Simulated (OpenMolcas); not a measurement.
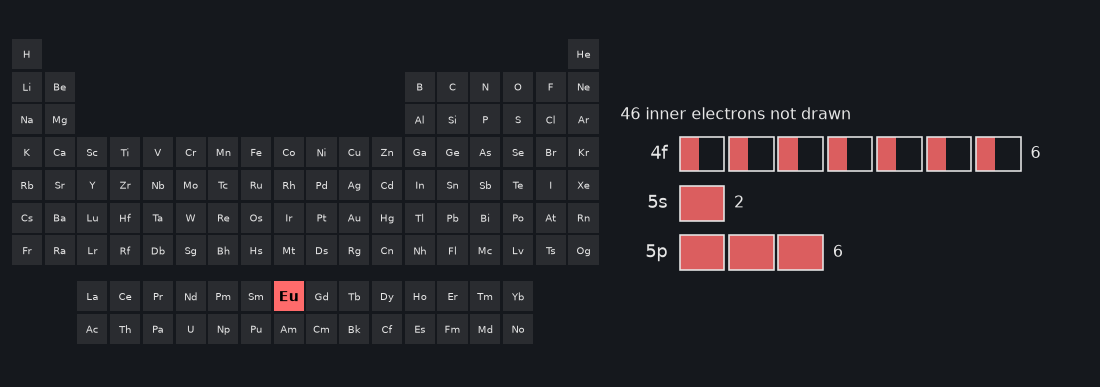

Left, the place of europium in the periodic table; right, the outer shells of the leading configuration of the lowest level: a box for each of the 2l + 1 orbitals, shaded by the share of the shell that is filled, with the electron count at the right.

Multiconfigurational calculation for Eu³⁺ (part 1 of 2)

Eu³⁺, among 7 point charges of −1 e at 2.57 Å, pentagonal bipyramid (D5h), axial distortion 1.19, whose field is part of the energies. Computed at this level: state-averaged CASSCF, active space 6 electrons in the shell 4f, basis ANO-RCC-VDZP, DKH2 scalar Hamiltonian, spin-orbit coupling by RASSI with atomic mean-field integrals (OpenMolcas).

**The program's output (extracts)**
```
--- SEWARD ---
Basis set label: EU.ANO-RCC...7S6P4D2F1G.

      Electronic valence basis set:
      ------------------
      Associated Effective Charge  63.000000 au
      Associated Actual Charge     63.000000 au
      Nuclear Model: Point charge

      Shell  nPrim  nBasis  Cartesian Spherical Contaminant
         s      25       7        X
         p      22       6        X
         d      15       4                 X
         f      11       2                 X
         g       4       1                 X
                  Relativistic Douglas-Kroll-Hess integrals:
                    - DKH order of Hamiltonian: 2
                    - DKH order of Properties : 0
                  Atomic mean-field integrals
--- RASSCF ---
Wave function specifications:
      -----------------------------

      Number of closed shell electrons          54
      Number of electrons in active shells       6
      Max number of holes in RAS1 space          0
      Max nr of electrons in RAS3 space          0
      Number of inactive orbitals               27
      Number of active orbitals                  7
      Number of secondary orbitals              34
      Spin quantum number                      3.0
      State symmetry                             1
Orbital specifications:
      -----------------------

      Symmetry species                           1
                                                 a
      Frozen orbitals                            0
      Inactive orbitals                         27
      Active orbitals                            7
      RAS1 orbitals                              0
      RAS2 orbitals                              7
      RAS3 orbitals                              0
      Secondary orbitals                        34
      Deleted orbitals                           0
      Number of basis functions                 68
      Number of CSFs                             7
      Number of root(s) required                 7
      Iter CI   SX   CI       RASSCF       Energy    max ROT     max BLB   max BLB  Level Ln srch  Step   QN
          iter iter root      energy       change     param      element    value   shift minimum  type update
 Nr of preliminary CI iterations:   1
      Total energies have been shifted. Add               -10000.00 au
        1   1    7    0  -837.49402236    0.00E+00  -9.46E-02   25  40 1 -3.01E-01*  0.00   0.00    SX    NO
        2   1    8    0  -837.60225718   -1.08E-01* -6.74E-02   22  51 1 -1.49E-01*  0.40   0.00    SX    NO
        3   1    7    0  -837.63817798   -3.59E-02*  4.00E-02   18  42 1  9.48E-02*  0.14   0.00    SX    NO
        4   1    7    0  -837.64638839   -8.21E-03*  2.86E-02   18  42 1 -5.80E-02*  0.30   0.00    SX    NO
        5   1    7    0  -837.65127186   -4.88E-03* -1.08E-02   18  42 1  4.09E-02*  0.19   0.61    QN   YES
        6   1    6    0  -837.65492765   -3.66E-03* -3.17E-04   18  42 1  2.10E-03*  0.23   1.03    QN   YES
        7   1    5    0  -837.65493187   -4.22E-06*  3.91E-05   21  50 1  7.53E-05   0.23   1.02    QN   YES
        8   1    4    0  -837.65493188   -7.07E-09   1.37E-05   27  42 1  1.09E-05   0.23   0.94    QN   YES
      Convergence after  8 iterations
        9   1    4    0  -837.65493188   -4.60E-10   1.37E-05   22  51 1 -3.30E-06   0.23   0.94    QN   YES
      Natural orbitals and occupation numbers for root  1
      sym 1:   1.000000   1.000000   1.000000   1.000000   1.000000   1.000000   0.000000
      Natural orbitals and occupation numbers for root  2
      sym 1:   0.000000   1.000000   1.000000   1.000000   1.000000   1.000000   1.000000
      Natural orbitals and occupation numbers for root  3
      sym 1:   1.000000   1.000000   1.000000   1.000000   1.000000  -0.000000   1.000000
::    RASSCF root number  1 Total energy: -10837.65712133
::    RASSCF root number  2 Total energy: -10837.65712133
::    RASSCF root number  3 Total energy: -10837.65454780
::    RASSCF root number  4 Total energy: -10837.65454780
::    RASSCF root number  5 Total energy: -10837.65378486
::    RASSCF root number  6 Total energy: -10837.65378486
::    RASSCF root number  7 Total energy: -10837.65361521
--- RASSCF ---
Wave function specifications:
      -----------------------------

      Number of closed shell electrons          54
      Number of electrons in active shells       6
      Max number of holes in RAS1 space          0
      Max nr of electrons in RAS3 space          0
      Number of inactive orbitals               27
      Number of active orbitals                  7
      Number of secondary orbitals              34
      Spin quantum number                      2.0
      State symmetry                             1
Orbital specifications:
      -----------------------

      Symmetry species                           1
                                                 a
      Frozen orbitals                            0
      Inactive orbitals                         27
      Active orbitals                            7
      RAS1 orbitals                              0
      RAS2 orbitals                              7
      RAS3 orbitals                              0
      Secondary orbitals                        34
      Deleted orbitals                           0
      Number of basis functions                 68
      Number of CSFs                           140
      Number of root(s) required               140
      Iter CI   SX   CI       RASSCF       Energy    max ROT     max BLB   max BLB  Level Ln srch  Step   QN
          iter iter root      energy       change     param      element    value   shift minimum  type update
 Nr of preliminary CI iterations:   1
        1   1    0    0-10837.43160162    0.00E+00   0.00E+00   31  56 1 -1.74E-02*  0.00   0.00    SX    NO
      Natural orbitals and occupation numbers for root  1
      sym 1:   0.770385   0.898209   0.904870   0.924258   0.904870   0.827020   0.770387
      Natural orbitals and occupation numbers for root  2
      sym 1:   0.770387   0.770385   0.904870   0.924258   0.904870   0.898209   0.827020
      Natural orbitals and occupation numbers for root  3
      sym 1:   0.924513   0.909476   0.818072   0.768539   0.786901   0.911870   0.880629
::    RASSCF root number  1 Total energy: -10837.54469301
::    RASSCF root number  2 Total energy: -10837.54469301
::    RASSCF root number  3 Total energy: -10837.54420644
::    RASSCF root number  4 Total energy: -10837.54420644
::    RASSCF root number  5 Total energy: -10837.54388185
::    RASSCF root number  6 Total energy: -10837.52875719
::    RASSCF root number  7 Total energy: -10837.52875708
::    RASSCF root number  8 Total energy: -10837.52868928
::    RASSCF root number  9 Total energy: -10837.52868928
::    RASSCF root number 10 Total energy: -10837.52868722
::    RASSCF root number 11 Total energy: -10837.52868722
::    RASSCF root number 12 Total energy: -10837.52855851
::    RASSCF root number 13 Total energy: -10837.52855851
::    RASSCF root number 14 Total energy: -10837.52842829
::    RASSCF root number 15 Total energy: -10837.52842829
::    RASSCF root number 16 Total energy: -10837.52837854
::    RASSCF root number 17 Total energy: -10837.52837854
::    RASSCF root number 18 Total energy: -10837.52833537
::    RASSCF root number 19 Total energy: -10837.52833537
::    RASSCF root number 20 Total energy: -10837.52830200
::    RASSCF root number 21 Total energy: -10837.52768649
::    RASSCF root number 22 Total energy: -10837.52768649
::    RASSCF root number 23 Total energy: -10837.52367745
::    RASSCF root number 24 Total energy: -10837.52367745
::    RASSCF root number 25 Total energy: -10837.52273054
::    RASSCF root number 26 Total energy: -10837.52273054
::    RASSCF root number 27 Total energy: -10837.52225431
::    RASSCF root number 28 Total energy: -10837.52225431
::    RASSCF root number 29 Total energy: -10837.52210190
::    RASSCF root number 30 Total energy: -10837.52210190
--- RASSCF ---
Wave function specifications:
      -----------------------------

      Number of closed shell electrons          54
      Number of electrons in active shells       6
      Max number of holes in RAS1 space          0
      Max nr of electrons in RAS3 space          0
      Number of inactive orbitals               27
      Number of active orbitals                  7
      Number of secondary orbitals              34
      Spin quantum number                      1.0
      State symmetry                             1
Orbital specifications:
      -----------------------

      Symmetry species                           1
                                                 a
      Frozen orbitals                            0
      Inactive orbitals                         27
      Active orbitals                            7
      RAS1 orbitals                              0
      RAS2 orbitals                              7
      RAS3 orbitals                              0
      Secondary orbitals                        34
      Deleted orbitals                           0
      Number of basis functions                 68
      Number of CSFs                           588
      Number of root(s) required               162
      Iter CI   SX   CI       RASSCF       Energy    max ROT     max BLB   max BLB  Level Ln srch  Step   QN
          iter iter root      energy       change     param      element    value   shift minimum  type update
 Nr of preliminary CI iterations:   1
        1   1    0    0-10837.42407719    0.00E+00   0.00E+00   31  56 1 -1.89E-02*  0.00   0.00    SX    NO
      Natural orbitals and occupation numbers for root  1
      sym 1:   0.848179   0.860200   0.859825   0.863591   0.859825   0.860200   0.848179
      Natural orbitals and occupation numbers for root  2
      sym 1:   0.838876   0.863370   0.858824   0.871589   0.867111   0.861191   0.839038
      Natural orbitals and occupation numbers for root  3
      sym 1:   0.839038   0.863370   0.867111   0.871589   0.858824   0.861191   0.838876
::    RASSCF root number  1 Total energy: -10837.45095385
::    RASSCF root number  2 Total energy: -10837.45093162
::    RASSCF root number  3 Total energy: -10837.45093162
::    RASSCF root number  4 Total energy: -10837.44631951
::    RASSCF root number  5 Total energy: -10837.44630045
::    RASSCF root number  6 Total energy: -10837.44630045
::    RASSCF root number  7 Total energy: -10837.44624300
::    RASSCF root number  8 Total energy: -10837.44624300
::    RASSCF root number  9 Total energy: -10837.44614635
::    RASSCF root number 10 Total energy: -10837.44614635
::    RASSCF root number 11 Total energy: -10837.44600925
::    RASSCF root number 12 Total energy: -10837.44600925
::    RASSCF root number 13 Total energy: -10837.44583007
::    RASSCF root number 14 Total energy: -10837.44583004
::    RASSCF root number 15 Total energy: -10837.44560719
::    RASSCF root number 16 Total energy: -10837.44560719
::    RASSCF root number 17 Total energy: -10837.44534053
::    RASSCF root number 18 Total energy: -10837.44534053
::    RASSCF root number 19 Total energy: -10837.44503474
::    RASSCF root number 20 Total energy: -10837.44503474
::    RASSCF root number 21 Total energy: -10837.44470499
::    RASSCF root number 22 Total energy: -10837.44470499
::    RASSCF root number 23 Total energy: -10837.44438323
::    RASSCF root number 24 Total energy: -10837.44438323
::    RASSCF root number 25 Total energy: -10837.44412001
::    RASSCF root number 26 Total energy: -10837.44412001
::    RASSCF root number 27 Total energy: -10837.44125973
::    RASSCF root number 28 Total energy: -10837.44125968
::    RASSCF root number 29 Total energy: -10837.44123468
::    RASSCF root number 30 Total energy: -10837.44123468
```

(Continued in part 2.) Outcome of the run: converged.

Cost: the OpenMolcas run behind this took 55 s of wall time on one thread of Arm Neoverse V2. The command was `OMP_NUM_THREADS=1 MOLCAS_MEM=2252 MOLCAS_PROJECT=a pymolcas a.inp > a.log`. The host was shared with other jobs.
